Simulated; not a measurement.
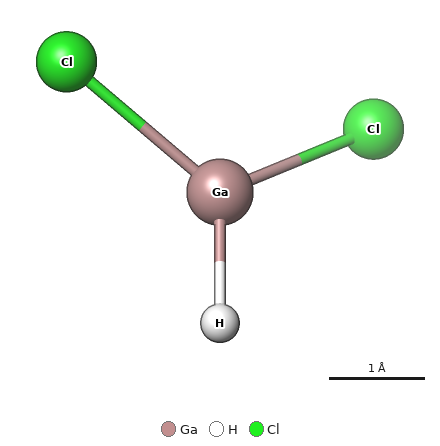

Fig. 1: The input geometry (ball-and-stick view, seen at a tilt). Sticks mark near contacts. Bond lengths as drawn: Cl–Ga 2.13 Å and Ga–H 1.54 Å.

**Run report: GaHCl2, single-point calculation**

The run: single-point calculation of GaHCl2. Method and program: RKS SPW92 (LDA)/def2-TZVPP.

The geometry comes from this level: PBE0-D4/def2-TZVP.

### Input
```yaml
crystal:
  periodic: [false, false, false]
  atoms:
    - {symbol: Ga, position_ang: [-0.368025, -0.110531, -0.949422]}
    - {symbol: H, position_ang: [0.582998, 1.085545, -1.176934]}
    - {symbol: Cl, position_ang: [0.266396, -2.129983, -1.167174]}
    - {symbol: Cl, position_ang: [-2.406938, 0.142441, -0.395405]}
basis:
  gaussian: {orbitals: def2-TZVPP}
hamiltonian: {xc: lda}
```

Run on 8 threads of Intel Xeon, 31 GiB of memory available, shared host.

Run as:
```bash
dft run in.yaml --threads 8 --pin off --events-out ev --progress --plain --max-ram 19148MiB
```

### What the program printed
```
Functional definition: SPW92
  name "SPW92"
  cite "Dirac, Proc. Camb. Phil. Soc. 26, 376 (1930) doi:10.1017/S0305004100016108"
  cite "Slater, Phys. Rev. 81, 385 (1951) doi:10.1103/PhysRev.81.385"
  cite "Perdew & Wang, Phys. Rev. B 45, 13244 (1992) doi:10.1103/PhysRevB.45.13244"
  exchange = slater_x
  correlation = pw_c
1015 factors; their error is unknown
mean field evaluation 1: about -77277.6950 eV, gradient 4.2e1 eV
mean field evaluation 2: about -77274.0713 eV, gradient 7.2e1 eV
mean field evaluation 4: about -77279.7791 eV, gradient 2.5e0 eV
mean field evaluation 8: about -77279.7700 eV, gradient 3.2e-2 eV
mean field -77279.76995381 eV, -2839.9791636932 hartree, gradient 4.3e-5 eV, S^2 0.000000; 0 other end points of the search recorded, 0 dependent functions left out
reference -77279.76998703 eV, -2839.9791649138 hartree; 33, 33 occupied and 113, 113 virtual orbitals, 1015 factors
Total energy: -77279.76998703 eV, -2839.9791649138 hartree
```

### Summary

- outcome: converged
- total energy: −77279.7700 eV
- SCF solution under orbital rotations: stable
- peak memory: 0.51 GiB

Time and hardware: the run behind this (4 atoms in its input) took 0.3 s on 8 threads of Intel Xeon Platinum 8488C. The machine was shared with other jobs. The program was a development build.
